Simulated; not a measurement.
# CH6AlNS: one molecule under many settings

Aim: run CH6AlNS under a spread of inputs, and see what each costs and gives.

Method: the settings change from run to run; program: unnamed code, Gaussian basis.

## (1) The relaxed structure

The geometry comes from an earlier relaxation with PBE0-D4 in a triple-zeta def2 set; it is a stationary point, not always the lowest conformer.

SMILES `NC[S][AlH2]`, 10 atoms, charge 0, spin multiplicity 1.

Atoms are counted from 1 here; the program's logs count them from 0.

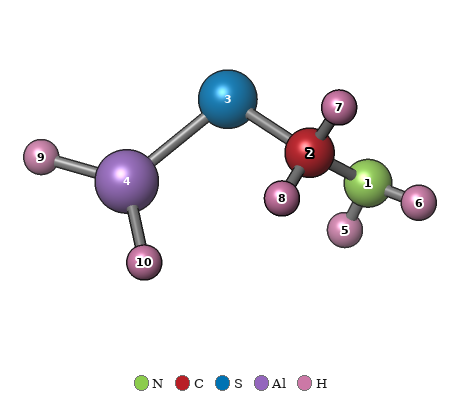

The structure; nitrogen green, carbon red, sulfur blue, aluminium purple, hydrogen pink; atoms are numbered from 1 in the order of the file.

## (2) revPBE0/aug-cc-pVTZ

Set apart from the defaults: charge -1, multiplicity 2, finite nuclei.

File in.yaml:

```yaml
crystal:
  periodic: [false, false, false]
  atoms:
    - {symbol: N, position_ang: [-0.639641, 1.524242, 0.837460]}
    - {symbol: C, position_ang: [-0.122242, 0.187362, 0.965408]}
    - {symbol: S, position_ang: [-1.103806, -0.972010, -0.059794]}
    - {symbol: Al, position_ang: [0.321037, -1.476272, -1.614261]}
    - {symbol: H, position_ang: [-0.442744, 1.907272, -0.078227]}
    - {symbol: H, position_ang: [-0.231856, 2.135482, 1.534317]}
    - {symbol: H, position_ang: [-0.251904, -0.141341, 1.997836]}
    - {symbol: H, position_ang: [0.935592, 0.063110, 0.701285]}
    - {symbol: H, position_ang: [-0.126122, -2.498910, -2.732718]}
    - {symbol: H, position_ang: [1.744787, -0.780133, -1.548407]}
basis:
  gaussian: {orbitals: aug-cc-pVTZ, nuclear_model: gaussian}
total_charge: -1
magnetization: {spin_polarized: true, initial_magnetization: 1}
hamiltonian: {xc: {name: revPBE0}}
```

Started as:

```sh
> dft run in.yaml --threads 2 --pin off --events-out ev --progress --plain --max-ram 4352MiB
```

Output:

```text
Functional definition: revPBE0
  name "revPBE0"
  cite "Zhang & Yang, Phys. Rev. Lett. 80, 890 (1998) doi:10.1103/PhysRevLett.80.890"
  cite "Adamo & Barone, J. Chem. Phys. 110, 6158 (1999) doi:10.1063/1.478522"
  cite "Perdew, Burke & Ernzerhof, Phys. Rev. Lett. 77, 3865 (1996) doi:10.1103/PhysRevLett.77.3865"
  parameter a = 0.25
  parameter kappa = 1.245
  parameter beta = 0.06672455060314922
  exchange = (1 - a)*pbe_x(kappa = kappa, mu = beta*pi^2/3) + a*exact_x
  correlation = pbe_c(beta = beta)
1501 factors; their error is unknown
mean field evaluation 1: about -20052.3143 eV, gradient 2.3e1 eV
mean field evaluation 2: about -20051.6521 eV, gradient 2.8e1 eV
mean field evaluation 4: about -20055.0864 eV, gradient 1.1e0 eV
mean field evaluation 8: about -20055.0964 eV, gradient 5.1e-2 eV
mean field evaluation 16: about -20055.1396 eV, gradient 1.0e-3 eV
mean field evaluation 32: about -20054.2673 eV, gradient 6.0e0 eV
mean field evaluation 64: about -20055.1131 eV, gradient 2.4e-1 eV
mean field -20055.13963204 eV, -737.0127876155 hartree, gradient 9.2e-6 eV, S^2 0.753735; 10 other end points of the search recorded, 0 dependent functions left out
reference -20055.13969892 eV, -737.0127900734 hartree; 25, 24 occupied and 305, 306 virtual orbitals, 1501 factors
Total energy: -20055.13969892 eV, -737.0127900734 hartree
```

Wall time 83 s (2 threads of Intel Xeon 6975P-C, shared host); peak memory 1.4 GiB.

⟨S²⟩ 0.754.

## (3) SVWN5/def2-TZVPD

Options: unrestricted orbitals, finite nuclei, relativity set to scalar.

in.yaml: that of step 2 with these lines changed.

```diff
@@ -14,5 +14,5 @@
 basis:
-  gaussian: {orbitals: aug-cc-pVTZ, nuclear_model: gaussian}
-total_charge: -1
-magnetization: {spin_polarized: true, initial_magnetization: 1}
-hamiltonian: {xc: {name: revPBE0}}
+  gaussian: {orbitals: def2-TZVPD, nuclear_model: gaussian}
+magnetization: {spin_polarized: true, initial_magnetization: 0}
+hamiltonian: {xc: {name: SVWN5}, pseudopotentials: {relativity: scalar}}
+output: {forces: true}
```

The command is unchanged.

Output, cut to the lines that bear on the results:

```text
Functional definition: SVWN5
  name "SVWN5"
  cite "Dirac, Proc. Camb. Phil. Soc. 26, 376 (1930) doi:10.1017/S0305004100016108"
  cite "Slater, Phys. Rev. 81, 385 (1951) doi:10.1103/PhysRev.81.385"
  cite "Vosko, Wilk & Nusair, Can. J. Phys. 58, 1200 (1980) doi:10.1139/p80-159"
[...]
1216 factors; their error is unknown
[...]
mean field -20008.73031623 eV, -735.3072767171 hartree, gradient 5.0e-5 eV, S^2 0.000000; 0 other end points of the search recorded, 0 dependent functions left out
[...]
reference -20008.73037489 eV, -735.3072788727 hartree; 24, 24 occupied and 193, 193 virtual orbitals, 1216 factors
Total energy: -20008.73037489 eV, -735.3072788727 hartree
Relativity: scalar
Atom 0 at    -0.639641     1.524242     0.837460 Å, force    -0.082003    -0.749624     0.103699 eV/Å
Atom 1 at    -0.122242     0.187362     0.965408 Å, force    -0.434926     0.302939    -0.320977 eV/Å
Atom 2 at    -1.103806    -0.972010    -0.059794 Å, force     0.131276     0.093407     0.008867 eV/Å
Atom 3 at     0.321037    -1.476272    -1.614261 Å, force    -0.103543     0.061714     0.142330 eV/Å
Atom 4 at    -0.442744     1.907272    -0.078227 Å, force     0.051318     0.179497    -0.480488 eV/Å
Atom 5 at    -0.231856     2.135482     1.534317 Å, force     0.122517     0.306771     0.373596 eV/Å
Atom 6 at    -0.251904    -0.141341     1.997836 Å, force    -0.051007    -0.110958     0.316280 eV/Å
Atom 7 at     0.935592     0.063110     0.701285 Å, force     0.341726    -0.091598    -0.146108 eV/Å
Atom 8 at    -0.126122    -2.498910    -2.732718 Å, force    -0.057468    -0.065260    -0.052869 eV/Å
Atom 9 at     1.744787    -0.780133    -1.548407 Å, force     0.082108     0.073111     0.055671 eV/Å
Dipole moment:     0.411691     0.245022     0.116821 e Å
```

It took 4.1 s on 2 threads of Intel Xeon 6975P-C, shared host.

Largest force 0.761 eV/Å, dipole 2.37 D, ⟨S²⟩ 0.000.

## (4) MP2/aug-cc-pVTZ

Options: atoms shaken by 0.15 Å.

File in.yaml:

```yaml
crystal:
  periodic: [false, false, false]
  atoms:
    - {symbol: N, position_ang: [-0.896034, 1.234401, 0.803132]}
    - {symbol: C, position_ang: [-0.000955, 0.331432, 0.932701]}
    - {symbol: S, position_ang: [-0.971759, -0.841973, 0.089733]}
    - {symbol: Al, position_ang: [0.446576, -1.302619, -1.756656]}
    - {symbol: H, position_ang: [-0.218698, 2.177663, -0.237707]}
    - {symbol: H, position_ang: [-0.139285, 2.004520, 1.461874]}
    - {symbol: H, position_ang: [-0.232359, -0.084662, 2.024687]}
    - {symbol: H, position_ang: [0.937063, 0.219543, 0.626206]}
    - {symbol: H, position_ang: [-0.286863, -2.746019, -2.741962]}
    - {symbol: H, position_ang: [1.896551, -0.727371, -1.496150]}
basis:
  gaussian: {orbitals: aug-cc-pVTZ}
hamiltonian: {xc: {name: HF}}
correlation: {method: mp2}
output: {forces: true}
```

The command is unchanged.

Output, cut to the lines that bear on the results:

```text
Functional definition: HF
  name "HF"
  cite "Fock, Z. Phys. 61, 126 (1930) doi:10.1007/BF01340294"
  parent pbe
[...]
1861 factors; integrals over basis functions are off by at most 1.2e-3 eV
[...]
mean field -20001.63515876 eV, -735.0465344890 hartree, gradient 2.0e-6 eV, S^2 0.000000; 0 other end points of the search recorded, 0 dependent functions left out; unrestricted orbitals would lower it
12 core orbitals not correlated: weight in the atoms' cores, before any rotation towards them, 1.000 or more for the frozen orbitals, at most 0.000 for the correlated occupied ones
reference -20001.63515876 eV, -735.0465344890 hartree; 12, 12 occupied and 306, 306 virtual orbitals, 1861 factors
second order -19.27717398 eV of doubles, -0.00000000 eV of singles
[...]
Total energy: -20020.91233274 eV, -735.7549575663 hartree
Atom 0 at    -0.896034     1.234401     0.803132 Å, force     1.602273    15.515448    -0.802167 eV/Å
Atom 1 at    -0.000955     0.331432     0.932701 Å, force    -0.889720    -8.812782     4.327575 eV/Å
Atom 2 at    -0.971759    -0.841973     0.089733 Å, force     0.225842    -4.768355    -3.927231 eV/Å
Atom 3 at     0.446576    -1.302619    -1.756656 Å, force    -2.276222    -2.114538     0.832462 eV/Å
Atom 4 at    -0.218698     2.177663    -0.237707 Å, force    -2.392821    -2.724856     2.284163 eV/Å
Atom 5 at    -0.139285     2.004520     1.461874 Å, force    -3.209430    -0.597046    -0.976167 eV/Å
Atom 6 at    -0.232359    -0.084662     2.024687 Å, force     1.598598     0.709454    -1.532506 eV/Å
Atom 7 at     0.937063     0.219543     0.626206 Å, force     4.241167     0.598743    -0.811018 eV/Å
Atom 8 at    -0.286863    -2.746019    -2.741962 Å, force     1.160477     2.090784     0.975132 eV/Å
Atom 9 at     1.896551    -0.727371    -1.496150 Å, force    -0.060164     0.103146    -0.370244 eV/Å
Dipole moment:     0.613893     0.344552    -0.138462 e Å
```

Run time: 43 s. Hardware: 2 threads of Intel Xeon 6975P-C, shared host; peak memory 1.3 GiB.

Largest force 15.619 eV/Å, dipole 3.45 D.

## (5) SVWN5/def2-TZVPD

Options: unrestricted orbitals, a point charge of -1.00 e beside it.

File in.yaml:

```yaml
crystal:
  periodic: [false, false, false]
  atoms:
    - {symbol: N, position_ang: [-0.639641, 1.524242, 0.837460]}
    - {symbol: C, position_ang: [-0.122242, 0.187362, 0.965408]}
    - {symbol: S, position_ang: [-1.103806, -0.972010, -0.059794]}
    - {symbol: Al, position_ang: [0.321037, -1.476272, -1.614261]}
    - {symbol: H, position_ang: [-0.442744, 1.907272, -0.078227]}
    - {symbol: H, position_ang: [-0.231856, 2.135482, 1.534317]}
    - {symbol: H, position_ang: [-0.251904, -0.141341, 1.997836]}
    - {symbol: H, position_ang: [0.935592, 0.063110, 0.701285]}
    - {symbol: H, position_ang: [-0.126122, -2.498910, -2.732718]}
    - {symbol: H, position_ang: [1.744787, -0.780133, -1.548407]}
basis:
  gaussian: {orbitals: def2-TZVPD, point_charges: [{charge: -1.00, position_ang: [5.949, 0.684, -0.818]}]}
magnetization: {spin_polarized: true, initial_magnetization: 0}
hamiltonian: {xc: {name: SVWN5}}
```

Same command.

Output:

```text
Functional definition: SVWN5
  name "SVWN5"
  cite "Dirac, Proc. Camb. Phil. Soc. 26, 376 (1930) doi:10.1017/S0305004100016108"
  cite "Slater, Phys. Rev. 81, 385 (1951) doi:10.1103/PhysRev.81.385"
  cite "Vosko, Wilk & Nusair, Can. J. Phys. 58, 1200 (1980) doi:10.1139/p80-159"
  exchange = slater_x
  correlation = vwn5_c
1216 factors; their error is unknown
mean field evaluation 1: about -19959.0554 eV, gradient 5.2e1 eV
mean field evaluation 2: about -19874.9778 eV, gradient 1.1e2 eV
mean field evaluation 4: about -19970.3333 eV, gradient 7.8e0 eV
mean field evaluation 8: about -19970.6733 eV, gradient 9.3e-2 eV
mean field evaluation 16: about -19970.6515 eV, gradient 6.8e-4 eV
mean field -19970.65146255 eV, -733.9079046550 hartree, gradient 4.8e-5 eV, S^2 0.000000; 0 other end points of the search recorded, 0 dependent functions left out
reference -19970.65152031 eV, -733.9079067775 hartree; 24, 24 occupied and 193, 193 virtual orbitals, 1216 factors
Total energy: -19970.65152031 eV, -733.9079067775 hartree
```

It took 3.6 s on 2 threads of Intel Xeon 6975P-C, shared host.

⟨S²⟩ 0.000.

## (6) PBE-QIDH/cc-pVTZ

This run has finite nuclei.

in.yaml: that of step 5 with these lines changed.

```diff
@@ -14,4 +14,3 @@
 basis:
-  gaussian: {orbitals: def2-TZVPD, point_charges: [{charge: -1.00, position_ang: [5.949, 0.684, -0.818]}]}
-magnetization: {spin_polarized: true, initial_magnetization: 0}
-hamiltonian: {xc: {name: SVWN5}}
+  gaussian: {orbitals: cc-pVTZ, nuclear_model: gaussian}
+hamiltonian: {xc: {name: PBE-QIDH}}
```

Same command.

Output, cut to the lines that bear on the results:

```text
Functional definition: PBE-QIDH
  name "PBE-QIDH"
  cite "Brémond, Sancho-García, Pérez-Jiménez & Adamo, J. Chem. Phys. 141, 031101 (2014) doi:10.1063/1.4890314"
  cite "Perdew, Burke & Ernzerhof, Phys. Rev. Lett. 77, 3865 (1996) doi:10.1103/PhysRevLett.77.3865"
[...]
1223 factors; integrals over basis functions are off by at most 1.1e-3 eV
[...]
mean field -20037.58686615 eV, -736.3677353669 hartree, gradient 7.3e-6 eV, S^2 0.000000; 0 other end points of the search recorded, 0 dependent functions left out
12 core orbitals not correlated: weight in the atoms' cores, before any rotation towards them, 1.000 or more for the frozen orbitals, at most 0.000 for the correlated occupied ones
reference -20037.58688050 eV, -736.3677358943 hartree; 12, 12 occupied and 188, 188 virtual orbitals, 1223 factors
second order -19.89867333 eV of doubles, -0.00000000 eV of singles
Total energy: -20044.21977161 eV, -736.6114901466 hartree
```

It took 7.5 s on 2 threads of Intel Xeon 6975P-C, shared host; peak memory 0.5 GiB.

(Continued in part 2 of 2.)
